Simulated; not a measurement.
# SiGe: energy landscapes, part 3 of 3

This session takes SiGe and sets out to disturb the structure and relax it again and break the symmetry and see whether a relaxation comes back.

DFT PBEsol, scalar-relativistic, plane waves, PAW. Earlier steps stand in the parts before.

## Step 8: Relaxation of the disturbed structure

Contents of input.yaml:

```yaml
crystal:
  lattice:
    - [3.9005969052, 0.0, 0.0]
    - [-1.9502984526, 3.3780160099, 0.0]
    - [0.0, 0.0, 6.4433927746]
  atoms:
    - { symbol: Si, position: [0.7239273341, 0.4151590132, 0.859393903] }
    - { symbol: Si, position: [0.161551331, 0.421189627, 0.4200036609] }
    - { symbol: Ge, position: [0.7239273341, 0.4151590132, 0.485300218] }
    - { symbol: Ge, position: [0.3905940008, 0.7484923466, -0.014699782] }
basis:
  ecutwfc: 420
kpoints:
  mp_grid: { grid: [6, 6, 4] }
hamiltonian:
  xc: pbesol
scf:
  occupations: { method: gaussian, width: 0.03 }
output:
  forces: true
  stress: true
  eigenvalues: true
relax:
  adjacent_minimum: "off"
  f_tol: 0.01
  max_steps: 80
  cell: { stress_tol: 0.1 }
```

Run with:

```console
$ dft run input.yaml --threads 1 --pin off --max-ram 2560MiB --backend cpu --events-out ev --progress --plain --runs-dir out
```

What it wrote:

```text
Warning: RAYON_NUM_THREADS=1 ignored (pool sized by the plan → 1); use --threads N
Engine: dft, x86_64-unknown-linux-gnu
Pseudopotentials: kind: paw
Pseudopotential: Si, paw, valence charge 4, recommended cutoff 420 eV (normal), Si.paw
Pseudopotential: Ge, paw, valence charge 14, recommended cutoff 420 eV (normal), Ge.paw
Functional definition: PBEsol
  exchange = pbesol_x
  correlation = pbesol_c
Crystal: 4 atoms, lattice volume = 84.900 Å³
Basis set: ecut = 420 eV, 1677 PW (Γ), exchange–correlation on 54×54×90 points (8 copies of the dense FFT grid, shifted against one another)
Bands: 22, of which v1, the nominal top of the filled ones, is band 18 counted from 1 (17 counted from 0)
Symmetry: 1 space group operations
Space group: P1 (ITA 1), of the structure as read, at distance tolerance 4.4e-5 Å
k-points: 76 of 144 (time reversal used)
Non-local potential: Si, projectors of the file, l = 0: 2, l = 1: 2, l = 2: 2
Non-local potential: Ge, projectors of the file, l = 0: 2, l = 1: 2, l = 2: 3, l = 3: 1
PAW form: soft (Blöchl's): semilocal exchange-correlation on the pseudo side does not see the compensation charge
PAW frozen core: Si, regenerated for the run's functional, and the local potential with it (the file was generated under x = pbe(κ = 0.804, μ = 0.2195149727645171), c = pbe(β = 0.06672455060314922))
PAW frozen core: Ge, regenerated for the run's functional, and the local potential with it (the file was generated under x = pbe(κ = 0.804, μ = 0.2195149727645171), c = pbe(β = 0.06672455060314922))
PAW one-centre angular grid: Si, 110 points (default); XC on 64 Gauss nodes
PAW one-centre angular grid: Ge, 590 points (default); XC on 64 Gauss nodes
Initial density: superposition of atomic densities (neutral atoms: chi_scale 0, normalization atom), corrected by the library's trained network
Initial wavefunctions: pseudopotential atomic-orbital guess
Functional: x = pbesol(κ = 0.804, μ = 0.12345679012345678), c = pbesol(β = 0.046)
SCF iter   1: F=—  HF=-9744.012170 eV  |F-HF|=—  |Δ(HF+E_count)|=         —  Δρ=3.92e-3  dr2=1.64e-2  ethr=1.77e-3  ⟨swp⟩=6.3  Hψ=8498  notcnv=0
preconditioner: auto → Resta (q_TF=auto, 2.365 Å⁻¹)  ε∞=5.3  [insulator: Δε(μ)=0.063 eV  Ē_g=7.751 eV  σ=0.030 eV  W_gap=0.86  n_scr=22 (ndim 8)  ℏωp=16.1 eV  f_vac=0.000  D(μ)=0.68/eV (n_scr^D=2)  ε∞_Penn≈5.3]
SCF iter   2: F=—  HF=-9744.009516 eV  |F-HF|=—  |Δ(HF+E_count)|=   2.65e-3  Δρ=2.11e-3  dr2=4.80e-3  ethr=4.56e-5  ⟨swp⟩=2.9  Hψ=3810  notcnv=0  defer=2
SCF iter   3: F=—  HF=-9744.008709 eV  |F-HF|=—  |Δ(HF+E_count)|=   8.07e-4  Δρ=4.66e-4  dr2=2.29e-4  ethr=1.33e-5  ⟨swp⟩=2.0  Hψ=2556  notcnv=0  defer=2
SCF iter   4: F=—  HF=-9744.008634 eV  |F-HF|=—  |Δ(HF+E_count)|=   7.47e-5  Δρ=2.27e-4  dr2=4.88e-5  ethr=6.37e-7  ⟨swp⟩=2.0  Hψ=3002  notcnv=0  defer=2
SCF iter   5: F=—  HF=-9744.008633 eV  |F-HF|=—  |Δ(HF+E_count)|=   7.32e-7  Δρ=8.71e-5  dr2=8.44e-6  ethr=1.36e-7  ⟨swp⟩=2.0  Hψ=3030  notcnv=0  defer=2
SCF iter   6: F=—  HF=-9744.008632 eV  |F-HF|=—  |Δ(HF+E_count)|=   1.23e-6  Δρ=2.95e-5  dr2=9.04e-7  ethr=2.34e-8  ⟨swp⟩=2.0  Hψ=3031  notcnv=0  defer=2
SCF iter   7: F=-9744.008632 eV  HF=-9744.008632 eV  |F-HF|=6.65e-8  |Δ(HF+E_count)|=   9.17e-8  Δρ=9.59e-6  dr2=7.70e-8  ethr=2.78e-10  ⟨swp⟩=3.3  Hψ=7869  notcnv=0
SCF 1 converged in 7 iterations: F = -9744.008632 eV  dr2 = 7.70e-8
relax step   1: F+E_penalty+E_count = -9744.00863202 eV  Δ(F+E_penalty+E_count) = +0.000e0 eV  max|allowed force component| = 1.570e1 eV/Å  Δτ_max = 0.0000 Å  P = +18.272 GPa  Ω = 84.900 Å³  (7 SCF iters, dr2 threshold 1.00e-7 eV, accepted)
Crystal: 4 atoms, lattice volume = 86.683 Å³
Basis set: ecut = 420 eV, 1719 PW (Γ), exchange–correlation on 54×54×90 points (8 copies of the dense FFT grid, shifted against one another)
Initial density: handed on by an earlier stage of this run
Initial wavefunctions: those handed on with the density
iter 1 solved again at ethr=8.92e-4 eV; its pass at ethr=3.10e-3 eV (dr2=3.21e-1 eV) is discarded
SCF iter   1: F=—  HF=-9747.343811 eV  |F-HF|=—  |Δ(HF+E_count)|=         —  Δρ=1.59e-2  dr2=3.26e-1  ethr=8.92e-4  ⟨swp⟩=1.0  Hψ=10266  notcnv=0
preconditioner: auto → Resta (q_TF=auto, 2.357 Å⁻¹)  ε∞=5.4  [insulator: Δε(μ)=0.089 eV  Ē_g=7.611 eV  σ=0.030 eV  W_gap=0.72  n_scr=22 (ndim 8)  ℏωp=16.0 eV  f_vac=0.000  D(μ)=0.94/eV (n_scr^D=2)  ε∞_Penn≈5.4]
SCF iter   2: F=—  HF=-9747.257448 eV  |F-HF|=—  |Δ(HF+E_count)|=   8.64e-2  Δρ=8.09e-3  dr2=7.72e-2  ethr=8.92e-4  ⟨swp⟩=2.2  Hψ=2293  notcnv=0
SCF iter   3: F=—  HF=-9747.233330 eV  |F-HF|=—  |Δ(HF+E_count)|=   2.41e-2  Δρ=1.02e-3  dr2=7.37e-4  ethr=2.14e-4  ⟨swp⟩=3.0  Hψ=2789  notcnv=0
SCF iter   4: F=—  HF=-9747.233559 eV  |F-HF|=—  |Δ(HF+E_count)|=   2.29e-4  Δρ=4.60e-4  dr2=1.60e-4  ethr=2.05e-6  ⟨swp⟩=2.0  Hψ=3190  notcnv=0
SCF iter   5: F=—  HF=-9747.233413 eV  |F-HF|=—  |Δ(HF+E_count)|=   1.46e-4  Δρ=1.19e-4  dr2=1.43e-5  ethr=4.44e-7  ⟨swp⟩=2.0  Hψ=3037  notcnv=0
SCF iter   6: F=—  HF=-9747.233415 eV  |F-HF|=—  |Δ(HF+E_count)|=   1.78e-6  Δρ=2.78e-5  dr2=8.13e-7  ethr=3.97e-8  ⟨swp⟩=2.4  Hψ=2512  notcnv=0
SCF iter   7: F=-9747.233415 eV  HF=-9747.233415 eV  |F-HF|=2.76e-9  |Δ(HF+E_count)|=   2.91e-7  Δρ=7.71e-6  dr2=8.54e-8  ethr=1.11e-9  ⟨swp⟩=5.3  Hψ=7023  notcnv=0
SCF 2 converged in 7 iterations: F = -9747.233415 eV  dr2 = 8.54e-8
relax step   2: F+E_penalty+E_count = -9747.23341503 eV  Δ(F+E_penalty+E_count) = -3.225e0 eV  max|allowed force component| = 4.011e0 eV/Å  Δτ_max = 0.1946 Å  P = +4.642 GPa  Ω = 86.683 Å³  energy of the carried Pulay correction = -3.012e-4 eV  (7 SCF iters, dr2 threshold 4.00e-7 eV, accepted)
Crystal: 4 atoms, lattice volume = 86.394 Å³
Basis set: ecut = 420 eV, 1703 PW (Γ), exchange–correlation on 54×54×90 points (8 copies of the dense FFT grid, shifted against one another)
iter 1 solved again at ethr=1.93e-4 eV; its pass at ethr=3.10e-3 eV (dr2=6.95e-2 eV) is discarded
SCF iter   1: F=—  HF=-9748.312027 eV  |F-HF|=—  |Δ(HF+E_count)|=         —  Δρ=8.56e-3  dr2=6.94e-2  ethr=1.93e-4  ⟨swp⟩=1.1  Hψ=10229  notcnv=0
preconditioner: auto → Kerker (q_TF=auto, 2.358 Å⁻¹)  [metal: Δε(μ)=0.010 eV  Ē_g=7.687 eV  σ=0.030 eV  W_gap=0.19  n_scr=22 (ndim 8)  ℏωp=16.0 eV  f_vac=0.001  D(μ)=0.99/eV (n_scr^D=2)]
SCF iter   2: F=—  HF=-9748.301719 eV  |F-HF|=—  |Δ(HF+E_count)|=   1.03e-2  Δρ=5.01e-3  dr2=2.50e-2  ethr=1.93e-4  ⟨swp⟩=2.0  Hψ=1891  notcnv=0
SCF iter   3: F=—  HF=-9748.296008 eV  |F-HF|=—  |Δ(HF+E_count)|=   5.71e-3  Δρ=7.30e-4  dr2=4.27e-4  ethr=6.95e-5  ⟨swp⟩=2.6  Hψ=2514  notcnv=0
SCF iter   4: F=—  HF=-9748.295913 eV  |F-HF|=—  |Δ(HF+E_count)|=   9.45e-5  Δρ=3.28e-4  dr2=1.28e-4  ethr=1.19e-6  ⟨swp⟩=2.0  Hψ=3038  notcnv=0
SCF iter   5: F=—  HF=-9748.295893 eV  |F-HF|=—  |Δ(HF+E_count)|=   2.07e-5  Δρ=1.58e-4  dr2=3.90e-5  ethr=3.54e-7  ⟨swp⟩=2.0  Hψ=2052  notcnv=0
SCF iter   6: F=—  HF=-9748.295885 eV  |F-HF|=—  |Δ(HF+E_count)|=   7.32e-6  Δρ=4.31e-5  dr2=3.91e-6  ethr=1.08e-7  ⟨swp⟩=2.0  Hψ=3019  notcnv=0
SCF iter   7: F=—  HF=-9748.295885 eV  |F-HF|=—  |Δ(HF+E_count)|=   9.02e-8  Δρ=2.06e-5  dr2=5.96e-7  ethr=1.09e-8  ⟨swp⟩=2.0  Hψ=3043  notcnv=0
SCF iter   8: F=-9748.295885 eV  HF=-9748.295885 eV  |F-HF|=8.07e-9  |Δ(HF+E_count)|=   1.79e-7  Δρ=6.96e-6  dr2=8.90e-8  ethr=1.11e-9  ⟨swp⟩=5.0  Hψ=7219  notcnv=0
SCF 3 converged in 8 iterations: F = -9748.295885 eV  dr2 = 8.90e-8
relax step   3: F+E_penalty+E_count = -9748.29588514 eV  Δ(F+E_penalty+E_count) = -1.062e0 eV  max|allowed force component| = 2.093e0 eV/Å  Δτ_max = 0.1947 Å  P = +1.195 GPa  Ω = 86.394 Å³  energy of the carried Pulay correction = -2.529e-4 eV  (8 SCF iters, dr2 threshold 4.00e-7 eV, accepted)
[... 12 lines left out ...]
relax step   4: F+E_penalty+E_count = -9748.83277273 eV  Δ(F+E_penalty+E_count) = -5.369e-1 eV  max|allowed force component| = 1.880e0 eV/Å  Δτ_max = 0.2000 Å  P = -0.097 GPa  Ω = 86.555 Å³  energy of the carried Pulay correction = -2.798e-4 eV  (7 SCF iters, dr2 threshold 4.00e-7 eV, accepted)
[... 12 lines left out ...]
relax step   5: F+E_penalty+E_count = -9749.30955501 eV  Δ(F+E_penalty+E_count) = -4.768e-1 eV  max|allowed force component| = 1.744e0 eV/Å  Δτ_max = 0.2000 Å  P = -0.589 GPa  Ω = 86.173 Å³  energy of the carried Pulay correction = -2.157e-4 eV  (7 SCF iters, dr2 threshold 4.00e-7 eV, accepted)
[... 12 lines left out ...]
relax step   6: F+E_penalty+E_count = -9749.74208201 eV  Δ(F+E_penalty+E_count) = -4.325e-1 eV  max|allowed force component| = 5.826e-1 eV/Å  Δτ_max = 0.1959 Å  P = -0.685 GPa  Ω = 85.506 Å³  energy of the carried Pulay correction = -1.031e-4 eV  (7 SCF iters, dr2 threshold 4.00e-7 eV, accepted)
[... 11 lines left out ...]
relax step   7: F+E_penalty+E_count = -9749.82972305 eV  Δ(F+E_penalty+E_count) = -8.764e-2 eV  max|allowed force component| = 8.923e-2 eV/Å  Δτ_max = 0.1202 Å  P = -0.456 GPa  Ω = 85.405 Å³  energy of the carried Pulay correction = -8.596e-5 eV  (6 SCF iters, dr2 threshold 4.00e-7 eV, accepted)
[... 10 lines left out ...]
relax step   8: F+E_penalty+E_count = -9749.83307442 eV  Δ(F+E_penalty+E_count) = -3.351e-3 eV  max|allowed force component| = 7.377e-3 eV/Å  Δτ_max = 0.0122 Å  P = -0.174 GPa  Ω = 85.099 Å³  energy of the carried Pulay correction = -3.391e-5 eV  (5 SCF iters, dr2 threshold 4.00e-7 eV, accepted)
[... 7 lines left out ...]
relax step   9: F+E_penalty+E_count = -9749.83326987 eV  Δ(F+E_penalty+E_count) = -1.955e-4 eV  max|allowed force component| = 7.484e-4 eV/Å  Δτ_max = 0.0033 Å  P = -0.025 GPa  Ω = 84.945 Å³  energy of the carried Pulay correction = -7.652e-6 eV  (3 SCF iters, dr2 threshold 2.22e-7 eV, accepted)
Initial wavefunctions: pseudopotential atomic-orbital guess (no wavefunctions were taken with the density)
iter 1 solved again at ethr=2.28e-7 eV; its pass at ethr=3.10e-3 eV (dr2=8.20e-5 eV) is discarded
SCF iter   1: F=—  HF=-9749.833251 eV  |F-HF|=—  |Δ(HF+E_count)|=         —  Δρ=8.84e-5  dr2=3.17e-7  ethr=2.28e-7  ⟨swp⟩=2.3  Hψ=11879  notcnv=0
preconditioner: auto → Resta (q_TF=auto, 2.365 Å⁻¹)  ε∞=5.0  [insulator: Δε(μ)=0.339 eV  Ē_g=8.057 eV  σ=0.030 eV  W_gap=1.00  n_scr=22 (ndim 8)  ℏωp=16.1 eV  f_vac=0.012  D(μ)=0.00/eV (n_scr^D=0)  ε∞_Penn≈5.0]
SCF iter   2: F=—  HF=-9749.833268 eV  |F-HF|=—  |Δ(HF+E_count)|=   1.75e-5  Δρ=4.49e-5  dr2=1.15e-7  ethr=8.82e-10  ⟨swp⟩=2.0  Hψ=3025  notcnv=0
SCF iter   3: F=—  HF=-9749.833280 eV  |F-HF|=—  |Δ(HF+E_count)|=   1.15e-5  Δρ=5.42e-6  dr2=1.58e-8  ethr=3.20e-10  ⟨swp⟩=2.2  Hψ=2984  notcnv=0
SCF iter   4: F=—  HF=-9749.833280 eV  |F-HF|=—  |Δ(HF+E_count)|=   2.42e-8  Δρ=4.34e-6  dr2=3.15e-9  ethr=4.40e-11  ⟨swp⟩=2.0  Hψ=2983  notcnv=0
SCF iter   5: F=—  HF=-9749.833280 eV  |F-HF|=—  |Δ(HF+E_count)|=   9.89e-8  Δρ=7.76e-7  dr2=1.61e-10  ethr=1.00e-12  ⟨swp⟩=3.0  Hψ=6427  notcnv=0
SCF iter   6: F=-9749.833280 eV  HF=-9749.833280 eV  |F-HF|=0.00e0  |Δ(HF+E_count)|=   2.85e-9  Δρ=1.85e-7  dr2=1.56e-11  ethr=1.00e-12  ⟨swp⟩=4.0  Hψ=5320  notcnv=0
SCF 10 converged in 6 iterations: F = -9749.833280 eV  dr2 = 1.56e-11
relax step  10: F+E_penalty+E_count = -9749.83327977 eV  Δ(F+E_penalty+E_count) = -9.900e-6 eV  max|allowed force component| = 7.473e-4 eV/Å  Δτ_max = 0.0000 Å  P = -0.026 GPa  Ω = 84.945 Å³  stress off target by 4.30e-2 GPa  SCF on the basis re-selected at this cell (its energy is not comparable with the rows above)  (6 SCF iters)
basis re-selected at this cell: Δ(F+E_penalty+E_count) = -9.900e-6 eV, ΔP = -0.001 GPa vs the last step (what re-selecting the basis moved, of the pressure what is left beyond the Pulay correction that the steps carried, after the strain that the cell walked since its last selection, with what the two solves' SCF thresholds leave and, on support functions, any second-order correction that the steps lacked; it is no measure of the basis error at this ecutwfc). This SCF's stress stands 4.30e-2 GPa from its target on what of the cell is left free (relax.cell.stress_tol is 1.00e-1 GPa) and its largest allowed force component is 7.47e-4 eV/Å (relax.f_tol is 1.00e-2 eV/Å): within both
SCF converged after 6 iterations
Free energy (F): -9749.833280 eV
Harris-Foulkes:  -9749.833280 eV  (|F-HF|=0.00e0)
Internal energy: -9749.833280 eV  (E = F + TS)
E sigma→0 (E₀):  -9749.833280 eV
Fermi energy:    7.811661 eV
--- Per-component energies (eV) ---
  E_band       = -305.355218
  E_kinetic    = 303.887906
  E_local      = -5302.484956  (includes V_loc(G=0)·N_el)
  E_nonlocal   = 893.380458
  E_hartree    = 2328.530210
  E_xc         = -259.363659
  E_vxc        = -223.274683  (∫ρ·V_xc dr)
  E_paw        = -4957.254582  (= ΣΔE_a)
  E_vpaw       = -633.924941  (= ΣTr[D̂ρ^β])
  E_aug_tail   = 0.000622  (compensation charges beyond the density's cutoff)
  E_ewald      = -2758.428273
  E_core_change = 1.898994  (= ΣΔE_core)
  E_smearing   = -0.000000  (= −TS)
  E_closure    = 0.000000  (closes the sum)
  Σ components = -9749.833280   (vs F -9749.833280, Δ=0.00e0)
--- Forces (eV/Å), atoms counted from 1 ---
  atom   1  Si    -0.00043919    -0.00013285    -0.00040255
  atom   2  Si     0.00033788     0.00009083    -0.00018318
  atom   3  Ge     0.00056154     0.00074734     0.00020775
  atom   4  Ge    -0.00046023    -0.00070531     0.00037782
  max |Σ_I F_I| component: 1.57e-7 eV/Å
--- Stress (GPa, compression-positive) ---
       -0.017656       0.001564       0.000542
        0.001564      -0.018827       0.000756
        0.000542       0.000756      -0.042945
  P = ⅓ Tr σ = -0.0265 GPa (-0.265 kbar)
--- Band table (eV; the first three rows and the last of 76) ---
  k-point 0: bands = ["-16.9213", "-16.9212", "-16.9160", "-16.9160", "-16.9130", "-16.9130", "-16.8912", "-16.8912", "-16.8874", "-16.8874", "-5.0257", "-2.8571", "0.1495", "6.0512", "6.0519", "7.3440", "7.6423", "7.6425", "8.0234", "9.1357", "9.6662", "9.6664"]
  k-point 1: bands = ["-16.9212", "-16.9211", "-16.9157", "-16.9156", "-16.9135", "-16.9135", "-16.8906", "-16.8906", "-16.8879", "-16.8879", "-4.8299", "-3.4233", "1.1041", "5.4511", "6.2138", "6.2145", "7.2835", "7.2839", "8.2293", "9.6696", "10.0100", "10.0102"]
  k-point 2: bands = ["-16.9212", "-16.9211", "-16.9146", "-16.9146", "-16.9146", "-16.9146", "-16.8892", "-16.8892", "-16.8892", "-16.8892", "-4.2611", "-4.2610", "3.0835", "3.0835", "6.6697", "6.6698", "6.6702", "6.6704", "8.8258", "8.8259", "10.7137", "10.7138"]
  k-point 75: bands = ["-16.9224", "-16.9224", "-16.9115", "-16.9115", "-16.9094", "-16.9093", "-16.8911", "-16.8910", "-16.8857", "-16.8856", "-2.3019", "-2.3018", "0.0340", "0.0340", "5.0498", "5.0498", "5.1184", "5.1185", "8.2633", "8.2633", "9.4182", "9.4183"]
--- Relaxed structure (9 steps of the walk, 9 accepted, 1 SCFs on fresh bases) ---
  F+E_penalty+E_count = -9749.83327977 eV   max|allowed force component| = 7.473e-4 eV/Å   (the final SCF, on the basis selected at the relaxed cell)
  cell:  # Å, volume = 84.9448 Å³
    - [3.903582638396925, -6.43538660558933e-5, -1.9755809611908205e-5]
    - [-1.9518470512813, 3.3807237643789083, -1.7530401304865535e-5]
    - [-3.263460542155551e-5, -5.2279942143823134e-5, 6.436765323555972]
  atoms:
    - { symbol: Si, position: [0.6668952419704385, 0.33349126119047334, 0.8747002108853457] }
    - { symbol: Si, position: [0.33310357992192685, 0.6665068503817326, 0.37469773044540944] }
    - { symbol: Ge, position: [0.6664210526064327, 0.3331598143553466, 0.500301072517295] }
    - { symbol: Ge, position: [0.3335801255012017, 0.6668420740724478, 0.0002989860519498446] }
```

Wall time 67 s (1 thread of Intel Xeon 6975P-C (Granite Rapids), shared host); peak memory 0.45 GiB.

The steps of the relaxation:

```
step  E - E(step 1) (eV/cell)  largest force component (eV/Å)  pressure (GPa)  volume (Å³)
   1                   0.0000                         15.7019           18.27        84.90
   2                  -3.2248                          4.0108            4.64        86.68
   3                  -4.2873                          2.0932            1.19        86.39
   4                  -4.8241                          1.8797           -0.10        86.55
   5                  -5.3009                          1.7439           -0.59        86.17
   6                  -5.7335                          0.5826           -0.68        85.51
   7                  -5.8211                          0.0892           -0.46        85.40
   8                  -5.8244                          0.0074           -0.17        85.10
   9                  -5.8246                          0.0007           -0.03        84.94
  10                  -5.8246                          0.0007           -0.03        84.94
```

Step 1 is the start. Step 10 repeats the geometry before it on a plane-wave basis chosen anew for that cell, so its energy need not be comparable with the rows above.

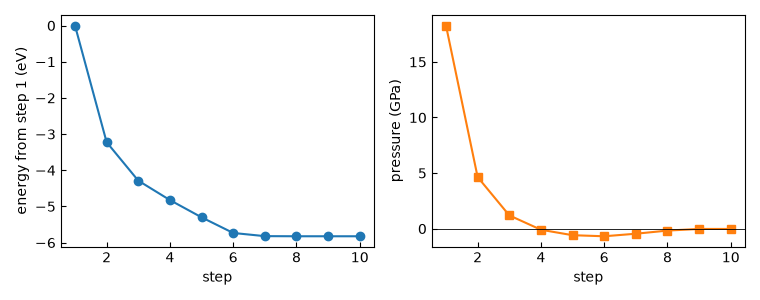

Energy and pressure along the relaxation.

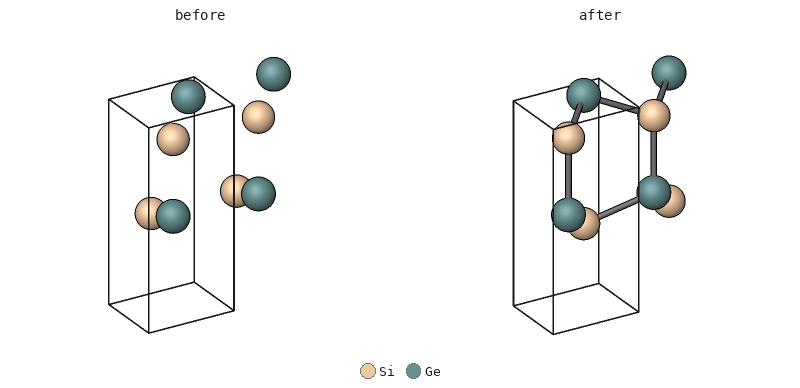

The structure before (left) and after (right) the relaxation, drawn at the same scale.

|  | before | after | change |
| --- | --- | --- | --- |
| a (Å) | 3.901 | 3.904 | +0.1 % |
| b (Å) | 3.901 | 3.904 | +0.1 % |
| c (Å) | 6.443 | 6.437 | -0.1 % |
| volume (Å³/atom) | 21.22 | 21.24 | +0.1 % |
| shortest distance (Å) | 1.747 | 2.394 | +37.1 % |
| space group (0.01 Å) | P1 | P6_3mc | changed |

## Step 9: Outcome

What follows sums up all 3 parts. Changes of volume or cell count from the first structure of part 1.

| quantity | value |
| --- | --- |
| cost of the disturbance (test of stability by relaxation, step 3) | 68.0 meV/atom |
| end of the relaxation, from the reference (test of stability by relaxation, step 3) | -0.0 meV/atom |
| final space group (test of stability by relaxation, step 3) | P6_3mc (tolerance 0.05 Å; reference P6_3mc) |
| volume change (test of stability by relaxation, step 3) | +0.02 % |
| cost of the disturbance (symmetry broken, then relaxed, step 6) | 1456.1 meV/atom |
| end of the relaxation, from the reference (symmetry broken, then relaxed, step 6) | -0.0 meV/atom |
| final space group (symmetry broken, then relaxed, step 6) | P6_3mc (tolerance 0.05 Å; reference P6_3mc) |
| volume change (symmetry broken, then relaxed, step 6) | +0.05 % |

Test of stability by relaxation, step 3: the relaxation returns to the undisturbed structure, within 1.5 meV/atom: a sign of a true local minimum against this disturbance. Symmetry broken, then relaxed, step 6: it comes back to the reference (within 1.5 meV/atom), so the structure resists this disturbance. Where forces pass 15 eV/Å atoms stand far too close, the PAW spheres overlap strongly and those numbers are rough.
